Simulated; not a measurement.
This input was run:

```
crystal:
  lattice:
    - [4.7859919805, 0.0, 0.0]
    - [-2.3929959903, 4.1447906374, 0.0]
    - [0.0, 0.0, 7.7513465468]
  atoms:
    - { symbol: Cd, position: [0.6666666667, 0.3333333333, 0.3658609722] }
    - { symbol: Cd, position: [0.3333333333, 0.6666666667, 0.6341390278] }
    - { symbol: Eu, position: [0.0, 0.0, 0.0], spin: 7.65 }
    - { symbol: Sb, position: [0.6666666667, 0.3333333333, 0.7544197103] }
    - { symbol: Sb, position: [0.3333333333, 0.6666666667, 0.2455802897] }
basis:
  ecutwfc: 420
  ecutrho_ratio: 4
kpoints:
  mp_grid: { grid: [4, 4, 2] }
hamiltonian:
  xc: pbe
  hubbard: { sites: [{ species: Eu, l: f, u_eff: 6.0 }] }
scf:
  occupations: { method: gaussian, width: 0.05 }
  lower_state_search: "off"
output:
  forces: true
  stress: true
  eigenvalues: true
  populations: true
  hubbard: { sites: [{ species: Eu, l: f }] }
magnetization:
  spin_polarized: true
```

Command:
```bash
dft run input.yaml --threads 4 --pin off --max-ram 7168MiB --backend cpu --events-out ev --progress --plain --runs-dir out
```

How will the Eu f shell be filled?

Counting eigenvalues over 0.6 as filled, Eu has 7 filled f states (f⁷), 7 up and 0 down; the eigenvalues sum to 7.0.

The k mesh is coarse for this system. Spin-orbit coupling is left out, which matters for Eu. Open shells can settle in several states, and this one need not be the lowest.

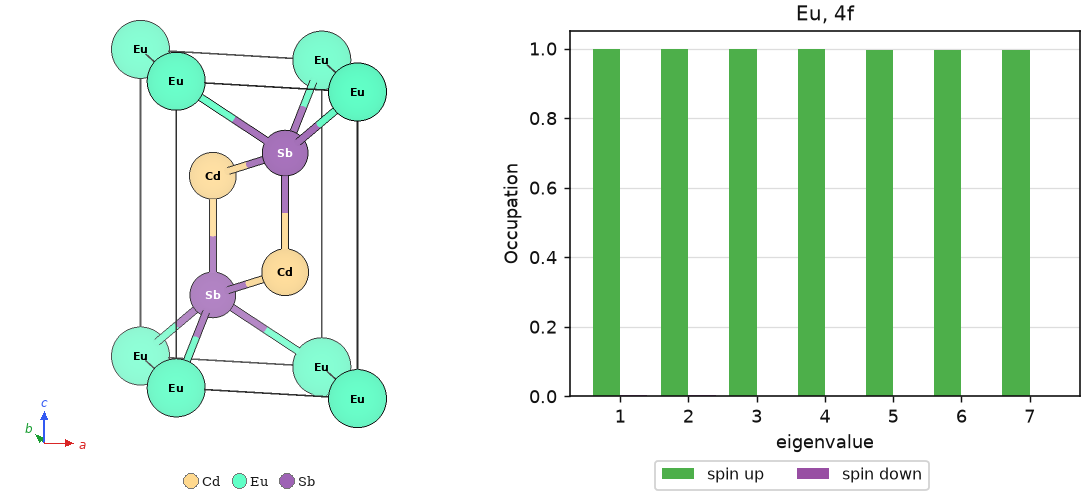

Eigenvalues of the local occupation matrix of the f shell (Löwdin-orthogonalised atomic projectors). The structure is drawn too.

The PBE+U single point behind this (5 atoms in its input) took 5.3 s of wall time on 4 threads of Arm Neoverse V2, with a peak memory of 0.65 GiB. The host was shared, and the program was a development build.
